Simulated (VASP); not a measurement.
## A VASP study of KTlIF (revPBE): structure first, properties next

Aim: relax KTlIF, then compute properties on the relaxed cell. The steps: rough relaxation of the start cell, relaxing cell and atoms (revPBE), single point with fields (revPBE), bands along the symmetry lines (revPBE), total and projected DOS (revPBE), elastic constants (revPBE), band structure (TB-mBJ), bands along the symmetry lines (r2SCAN), density of states (revPBE), changed input and band structure (revPBE), changed input. The cell is invented: it takes the structure of a Materials Project entry for KNaICl (space group 123 there), with some of its atoms replaced by other elements, volume scaled by an estimate. It may not be a known or stable phase.

Method: revPBE; plane waves and PAW (Tl_d, I, K_sv, F), in the first sound run; inputs show where later runs differ, in VASP 6.6.1.

## Step 1: The starting structure

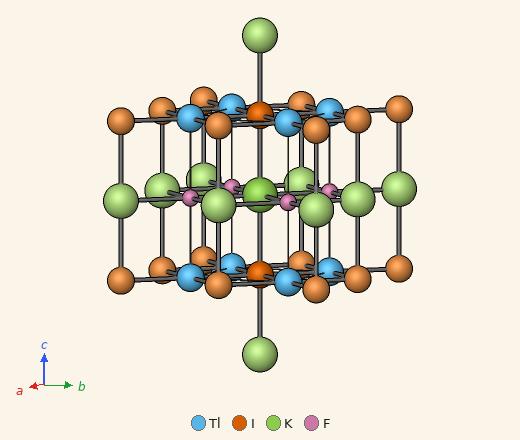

The cell as given, slightly off an axis (thallium blue, iodine orange, potassium green, fluorine pink). Some periodic images of atoms are drawn too.

As a file:

```cif
data_structure
_symmetry_space_group_name_H-M 'P 1'
_symmetry_Int_Tables_number 1
_cell_length_a 4.4218
_cell_length_b 4.4218
_cell_length_c 6.6851
_cell_angle_alpha 90.000
_cell_angle_beta 90.000
_cell_angle_gamma 90.000
_cell_volume 130.71
loop_
_atom_site_label
_atom_site_type_symbol
_atom_site_fract_x
_atom_site_fract_y
_atom_site_fract_z
_atom_site_occupancy
Tl1 Tl 0.00000 0.00000 0.00000 1
I2 I 0.50000 0.50000 0.00000 1
K3 K 0.50000 0.50000 0.50000 1
F4 F 0.00000 0.00000 0.50000 1
```

## Step 2: Rough relaxation of the start cell

The start is only an estimate, so a cheap relaxation brings it near a minimum before any careful run. revPBE by itself binds more weakly than PBE and expands cells; dispersion terms fitted to it are the larger for that.

Input file INCAR:

```
SYSTEM = KTlIF
PREC = Normal
ENCUT = 520
EDIFF = 1E-05
NELM = 60
ISMEAR = -1
SIGMA = 0.05
LREAL = .FALSE.
ALGO = Fast
GGA = RE
NBANDS = 24
LORBIT = 11
LWAVE = .FALSE.
LCHARG = .FALSE.
KPAR = 2
IBRION = 2
NSW = 40
ISIF = 3
EDIFFG = -0.04
```

Input file POSCAR:

```
KTlIF
1.0
    4.4217700000      0.0000000000      0.0000000000
    0.0000000000      4.4217700000      0.0000000000
    0.0000000000      0.0000000000      6.6850690000
Tl I K F
1 1 1 1
Direct
    0.0000000000      0.0000000000      0.0000000000
    0.5000000000      0.5000000000      0.0000000000
    0.5000000000      0.5000000000      0.5000000000
    0.0000000000      0.0000000000      0.5000000000
```

Input file KPOINTS:

```
Automatic mesh
0
Gamma
4 4 3
0 0 0
```

PAW data sets: Tl_d, I, K_sv and F (PBE family, release 64).

Run with:

```console
$ mpirun -np 2 vasp_std
```

Log:

```text
[banner, memory and clock lines left out]
running    2 mpi-ranks, on    1 nodes
 distrk:  each k-point on    1 cores,    2 groups
 distr:  one band on    1 cores,    1 groups

 POSCAR found type information on POSCAR TlI K F
 POSCAR found :  4 types and       4 ions
|                                                                             |
|               ----> ADVICE to this user running VASP <----                  |
|                                                                             |
|     You enforced a specific xc type in the INCAR file but a different       |
|     [... a line on the potential file left out ...]
|     I HOPE YOU KNOW WHAT YOU ARE DOING!                                     |
|                                                                             |

 LDA part: xc-table for (Slater+PW92), standard interpolation
 POSCAR, INCAR and KPOINTS ok, starting setup
 FFT: planning ... GRIDC
 FFT: planning ... GRID_SOFT
 FFT: planning ... GRID
 WAVECAR not read
 entering main loop
       N       E                     dE             d eps       ncg     rms          rms(c)
DAV:   1     0.236418714915E+03    0.23642E+03   -0.17117E+04   576   0.130E+03
DAV:   2     0.236398851579E+01   -0.23405E+03   -0.22929E+03   672   0.319E+02
DAV:   3    -0.126810737636E+02   -0.15045E+02   -0.14996E+02   888   0.720E+01
DAV:   4    -0.131852708916E+02   -0.50420E+00   -0.50377E+00   792   0.898E+00
DAV:   5    -0.131941431786E+02   -0.88723E-02   -0.88719E-02   824   0.109E+00    0.849E+00
RMM:   6    -0.113595936328E+02    0.18345E+01   -0.60085E+00   576   0.902E+00    0.406E+00
RMM:   7    -0.113079256352E+02    0.51668E-01   -0.60164E-01   580   0.233E+00    0.261E+00
RMM:   8    -0.112842010241E+02    0.23725E-01   -0.24893E-01   580   0.274E+00    0.371E-01
RMM:   9    -0.112915720796E+02   -0.73711E-02   -0.63496E-02   607   0.891E-01    0.274E-01
RMM:  10    -0.112943244316E+02   -0.27524E-02   -0.11021E-02   609   0.539E-01    0.780E-02
RMM:  11    -0.112947529906E+02   -0.42856E-03   -0.39908E-03   707   0.235E-01    0.465E-02
RMM:  12    -0.112948991094E+02   -0.14612E-03   -0.10272E-03   690   0.141E-01    0.333E-02
RMM:  13    -0.112949280164E+02   -0.28907E-04   -0.36754E-04   642   0.820E-02    0.131E-02
RMM:  14    -0.112949506377E+02   -0.22621E-04   -0.16519E-04   567   0.456E-02    0.112E-02
RMM:  15    -0.112949590290E+02   -0.83913E-05   -0.83460E-05   516   0.342E-02
   1 F= -.11294959E+02 E0= -.11294959E+02  d E =-.112950E+02
 curvature:   0.00 expect dE= 0.000E+00 dE for cont linesearch  0.000E+00
 trial: gam= 0.00000 g(F)=  0.000E+00 g(S)=  0.528E+00 ort = 0.000E+00 (trialstep = 0.100E+01)
 search vector abs. value=  0.528E+00
 bond charge predicted
       N       E                     dE             d eps       ncg     rms          rms(c)
DAV:   1    -0.168190892457E+02   -0.55241E+01   -0.11316E+02   608   0.801E+01    0.181E+01
RMM:   2    -0.122752981504E+02    0.45438E+01   -0.12816E+01   581   0.229E+01    0.483E+00
RMM:   3    -0.117216791396E+02    0.55362E+00   -0.19916E+00   590   0.873E+00    0.426E+00
RMM:   4    -0.116228845942E+02    0.98795E-01   -0.37643E-01   615   0.375E+00    0.255E+00
RMM:   5    -0.116093162744E+02    0.13568E-01   -0.71049E-02   658   0.170E+00    0.545E-01
RMM:   6    -0.116103925577E+02   -0.10763E-02   -0.25178E-02   711   0.875E-01    0.194E-01
RMM:   7    -0.116110150121E+02   -0.62245E-03   -0.57126E-03   752   0.397E-01    0.132E-01
RMM:   8    -0.116112925592E+02   -0.27755E-03   -0.22108E-03   731   0.230E-01    0.397E-02
RMM:   9    -0.116113781197E+02   -0.85560E-04   -0.95677E-04   685   0.140E-01    0.164E-02
RMM:  10    -0.116114327371E+02   -0.54617E-04   -0.44738E-04   625   0.869E-02    0.111E-02
RMM:  11    -0.116114629035E+02   -0.30166E-04   -0.23960E-04   570   0.605E-02    0.584E-03
RMM:  12    -0.116114786661E+02   -0.15763E-04   -0.13067E-04   524   0.442E-02    0.218E-03
RMM:  13    -0.116114880938E+02   -0.94276E-05   -0.76895E-05   454   0.322E-02
   2 F= -.11611488E+02 E0= -.11611488E+02  d E =-.316529E+00
[...]
3 F= -.11615438E+02 E0= -.11615438E+02  d E =-.320479E+00
 curvature:   1.23 expect dE= 0.396E-01 dE for cont linesearch  0.381E-01
 ZBRENT: interpolating
 opt :   1.5379  next Energy=   -11.645790 (dE=-0.351E+00)
 bond charge predicted
       N       E                     dE             d eps       ncg     rms          rms(c)
DAV:   1    -0.127926421009E+02   -0.11772E+01   -0.23393E+01   640   0.344E+01    0.742E+00
RMM:   2    -0.118037801146E+02    0.98886E+00   -0.43771E+00   576   0.122E+01    0.219E+00
RMM:   3    -0.116686886493E+02    0.13509E+00   -0.43561E-01   576   0.413E+00    0.112E+00
RMM:   4    -0.116458295624E+02    0.22859E-01   -0.10240E-01   590   0.211E+00    0.847E-01
RMM:   5    -0.116459437950E+02   -0.11423E-03   -0.36002E-02   645   0.107E+00    0.357E-01
RMM:   6    -0.116447830034E+02    0.11608E-02   -0.86213E-03   709   0.497E-01    0.109E-01
RMM:   7    -0.116451338529E+02   -0.35085E-03   -0.34798E-03   725   0.266E-01    0.104E-01
RMM:   8    -0.116451382923E+02   -0.44394E-05   -0.22343E-03   694   0.209E-01    0.596E-02
RMM:   9    -0.116451084658E+02    0.29827E-04   -0.52158E-04   637   0.100E-01    0.120E-02
RMM:  10    -0.116451341970E+02   -0.25731E-04   -0.23718E-04   583   0.555E-02    0.772E-03
RMM:  11    -0.116451459193E+02   -0.11722E-04   -0.99861E-05   522   0.357E-02    0.374E-03
RMM:  12    -0.116451507461E+02   -0.48267E-05   -0.45942E-05   413   0.242E-02
   4 F= -.11645151E+02 E0= -.11645151E+02  d E =-.350192E+00
 curvature:  -0.98 expect dE=-0.356E-03 dE for cont linesearch -0.140E-03
 trial: gam= 0.00000 g(F)=  0.430E-67 g(S)=  0.365E-03 ort =-0.868E-02 (trialstep = 0.111E+01)
 search vector abs. value=  0.365E-03
 reached required accuracy - stopping structural energy minimisation
```

Run time: 41 s. Hardware: 2 MPI ranks of Intel Xeon Platinum 8259CL at 2.50GHz (Skylake/Cascade Lake), shared host; peak memory 0.4 GiB.

The logs omit lines about the potential files and the build; timing stands in the text.

From OUTCAR (step 2):

```text
ion  position               nearest neighbor table
   1  0.000  0.000  0.000-   2 3.13   2 3.13   2 3.13   2 3.13
   2  0.500  0.500  0.000-   1 3.13   1 3.13   1 3.13   1 3.13   3 3.34   3 3.34
   3  0.500  0.500  0.500-   2 3.34   2 3.34
   4  0.000  0.000  0.500-

  LATTYP: Found a simple tetragonal cell.
 ALAT       =     4.4217700000
 C/A-ratio  =     1.5118536242

 Subroutine GETGRP returns: Found 16 space group operations
 (whereof 16 operations were pure point group operations)

The static configuration has the point symmetry D_4h.

 Found     12 irreducible k-points:

   k-points           NKPTS =     12   k-points in BZ     NKDIM =     12   number of bands    NBANDS=     24

   dimension x,y,z NGX =    28 NGY =   28 NGZ =   40
   dimension x,y,z NGXF=    56 NGYF=   56 NGZF=   80

   ENCUT  =  520.0 eV  38.22 Ry    6.18 a.u.   8.22  8.22 12.43*2*pi/ulx,y,z

   NELECT =      36.0000    total number of electrons

 k-points in reciprocal lattice and weights: Automatic mesh
   0.00000000  0.00000000  0.00000000       0.021
   0.25000000  0.00000000  0.00000000       0.083
   0.50000000  0.00000000  0.00000000       0.042
   0.25000000  0.25000000  0.00000000       0.083
   0.50000000  0.25000000  0.00000000       0.083
   0.50000000  0.50000000  0.00000000       0.021
   0.00000000  0.00000000  0.33333333       0.042
   0.25000000  0.00000000  0.33333333       0.167
   0.50000000  0.00000000  0.33333333       0.083
   0.25000000  0.25000000  0.33333333       0.167
   0.50000000  0.25000000  0.33333333       0.167
   0.50000000  0.50000000  0.33333333       0.042

 average (electrostatic) potential at core
       1 -88.3739       2 -94.9383       3 -36.6563       4 -75.8196

 E-fermi :   1.2982

 k-point     1 :       0.0000    0.0000    0.0000
  band No.  band energies     occupation
    ...
     14      -1.6737      2.00000
     15      -1.6737      2.00000
     16      -0.6542      2.00000
     17      -0.5640      2.00000
     18      -0.5640      2.00000
     19       4.3170      0.00000
     20       4.5447      0.00000
     21       5.6420      0.00000
     22       6.0636      0.00000
     23       6.0644      0.00000
    ...

 k-point     2 :       0.2500    0.0000    0.0000
  band No.  band energies     occupation
    ...
     14      -1.4099      2.00000
     15      -0.8495      2.00000
     16      -0.7054      2.00000
     17      -0.6045      2.00000
     18      -0.5838      2.00000
     19       4.0281      0.00000
     20       4.0397      0.00000
     21       4.7379      0.00000
     22       4.9744      0.00000
     23       6.7946      0.00000
    ...

 k-point     3 :       0.5000    0.0000    0.0000
  band No.  band energies     occupation
    ...
     14      -1.0897      2.00000
     15      -0.7888      2.00000
     16      -0.7474      2.00000
     17      -0.6101      2.00000
     18       0.0746      2.00000
     19       2.8332      0.00000
     20       3.5989      0.00000
     21       3.7852      0.00000
     22       5.7412      0.00000
     23       6.7889      0.00000
    ...

  Total       -0.0546813     -0.0546813     -0.1557143      0.0000000     -0.0000000      0.0000000
  in kB       -0.5550692     -0.5550692     -1.5806529      0.0000000     -0.0000000      0.0000000
  external PRESSURE =      -0.8969304 kB  Pullay stress =       0.0000000 kB

  energy-cutoff  :      520.00
  volume of cell :      157.83
      direct lattice vectors                 reciprocal lattice vectors
     4.796430776  0.000000000  0.000000000     0.208488363  0.000000000  0.000000000
     0.000000000  4.796430776 -0.000000000     0.000000000  0.208488363  0.000000000
    -0.000000000  0.000000000  6.860665528     0.000000000  0.000000000  0.145758454

 POSITION                                       TOTAL-FORCE (eV/Angst)
 -----------------------------------------------------------------------------------
      0.00000      0.00000      0.00000        -0.000000      0.000000      0.000000
      2.39822      2.39822     -0.00000         0.000000      0.000000      0.000000
      2.39822      2.39822      3.43033        -0.000000      0.000000      0.000000
     -0.00000      0.00000      3.43033         0.000000      0.000000      0.000000
 -----------------------------------------------------------------------------------
    total drift:                               -0.000000      0.000000      0.000000

  FREE ENERGIE OF THE ION-ELECTRON SYSTEM (eV)
  ---------------------------------------------------
  free  energy   TOTEN  =       -11.6451507461 eV

  energy  without entropy=      -11.6451507460  energy(sigma->0) =      -11.64515075

 reached required accuracy - stopping structural energy minimisation

 total charge
# of ion       s       p       d       tot
------------------------------------------
    1        1.321   0.140   9.668  11.129
    2        1.504   2.839   0.007   4.350
    3        1.953   5.600   0.012   7.566
    4        1.745   4.295   0.000   6.040
--------------------------------------------------
tot          6.524  12.874   9.687  29.086

[... 3 further parts left out ...]
```

CONTCAR:

```
KTlIF
   1.00000000000000
     4.7964307763430991    0.0000000000000000    0.0000000000000000
     0.0000000000000000    4.7964307763430991   -0.0000000000000000
    -0.0000000000000000    0.0000000000000000    6.8606655277192381
  Tl              I               K               F
     1     1     1     1
Direct
     0.0000000000000000    0.0000000000000000    0.0000000000000000
     0.5000000000000000    0.5000000000000000    0.0000000000000000
     0.5000000000000000    0.5000000000000000    0.5000000000000000
     0.0000000000000000    0.0000000000000000    0.5000000000000000
```

The gap is read on the k-mesh alone, so it is an upper bound where the band edges lie off the mesh. This relaxation is a rough one on cheap settings, only to bring the start near its minimum. The PAW data sets were made with PBE, which is usual practice but a small mismatch for other functionals. After so large a change of volume the plane waves of the start cell no longer fit, so the final stress carries a basis-set error. The run keeps the 16 symmetry operations of its start, so it cannot find a distortion of lower symmetry.

Step by step:

```
step  energy less that of the first step (eV)  largest force (eV/Å)  pressure (GPa)  volume (Å³)
   1                                   0.0000                0.0000            4.31       130.71
   2                                  -0.3165                0.0000            1.05       147.99
   3                                  -0.3205                0.0000           -0.89       166.84
   4                                  -0.3502                0.0000           -0.09       157.83
```

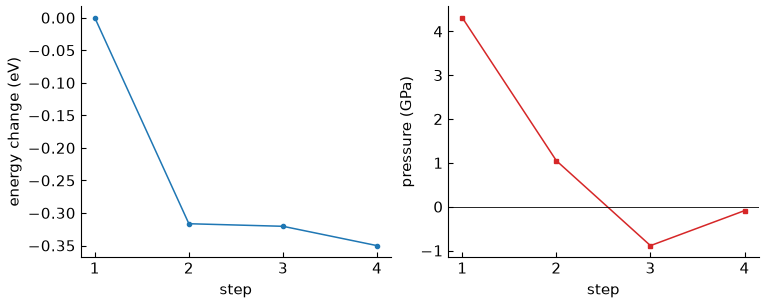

Energy and pressure along the relaxation.

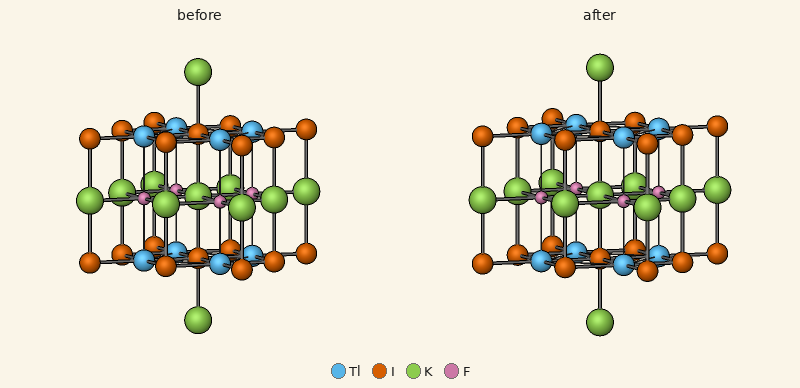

The structure before and after the relaxation, drawn at the same scale.

```
conventional cell, symmetrised  before  after   change
                         a (Å)   4.422  4.796   +8.5 %
                         b (Å)   4.422  4.796   +8.5 %
                         c (Å)   6.685  6.861   +2.6 %
              volume (Å³/atom)   32.68  39.46  +20.8 %
```

The relaxed structure:

```xyz
4
Lattice="4.7964 0.0000 0.0000 0.0000 4.7964 0.0000 0.0000 0.0000 6.8607" Properties=species:S:1:pos:R:3 pbc="T T T"
Tl    0.0000    0.0000    0.0000
I     2.3982    2.3982    0.0000
K     2.3982    2.3982    3.4303
F     0.0000    0.0000    3.4303
```

A gap read on the k-mesh alone can miss the band edges.

Numbers from this step:

- electrons: 36
- bands: 24
- irreducible k-points: 12
- symmetry operations: 16
- free energy (TOTEN): -11.65 eV
- Fermi energy: 1.298 eV
- pressure: -0.08969 GPa
- metallic: no
- valence top at k: 0.5, 0, 0.3333
- conduction bottom at k: 0.5, 0, 0
- least direct gap at k: 0.5, 0, 0.3333
- SCF cycles over all ionic steps: 54
- gap on the k-mesh: 2.696 eV
- least direct gap on the k-mesh: 2.697 eV

It ends with forces that vanish by symmetry and a pressure of -0.09 GPa.

[end of part 1 of 6]

[Lines on the potential files, build, host, timing and source positions are cut from VASP's logs without a mark.]

[Logs are printed without paths, hosts, clocks, repeated set-up lines and the standing remarks that a program may print on its own settings, such as how far it seeks lower states.]

[Hosts, paths, dates, database ids (printed as entryN), source tags and the programs' standing remarks are cut or masked in the printed files.]

[A measured line is paired with the nearest computed mode of its activity, which favours agreement.]

[In band tables of VASP the shares of atoms and orbitals are scaled to a sum of 1 inside the atoms' spheres.]
